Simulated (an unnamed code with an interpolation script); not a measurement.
# Density of states of Ga₂O₃: LDA and G₀W₀

Ga₂O₃, monoclinic, space group C2/m (No. 12); a = 12.214 Å, b = 3.037 Å, c = 5.798 Å and β = 103.8°. LDA levels and G₀W₀ quasiparticle levels, both computed with an electronic-structure code and interpolated to a dense mesh through Wannier functions; each level is drawn as a Gaussian (σ = 0.29 eV), and only the bands next to the gap are shown, the empty ones as far up as the interpolation can be trusted.

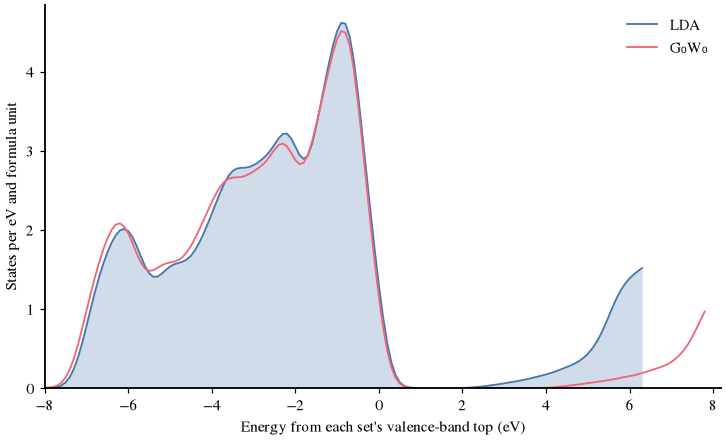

The quasiparticle correction widens the gap from 2.32 to 4.22 eV. The filled bands in the plot are 7.16 eV wide in LDA and 7.27 eV in G₀W₀. With larger bases and denser meshes the G₀W₀ gap would still shift a little. It also depends on the LDA levels that it starts from.

Wall times in the study that this comes from, which may hold more runs than are used here (LDA, Ga2O3, 10 atoms, k-mesh 4×4×2, cutoff 420 eV), all on 1 × NVIDIA H100 80GB HBM3 (shared by up to 6 runs) with 3 threads of AMD EPYC 7R13 (Zen 3), shared host:

| run | empty bands | screening cutoff | frequencies | wall time |
| --- | --- | --- | --- | --- |
| SCF and Wannier overlaps | – | – | – | 29 s |
| G0W0 | 479 | 160 eV | contour deformation | 52 s |
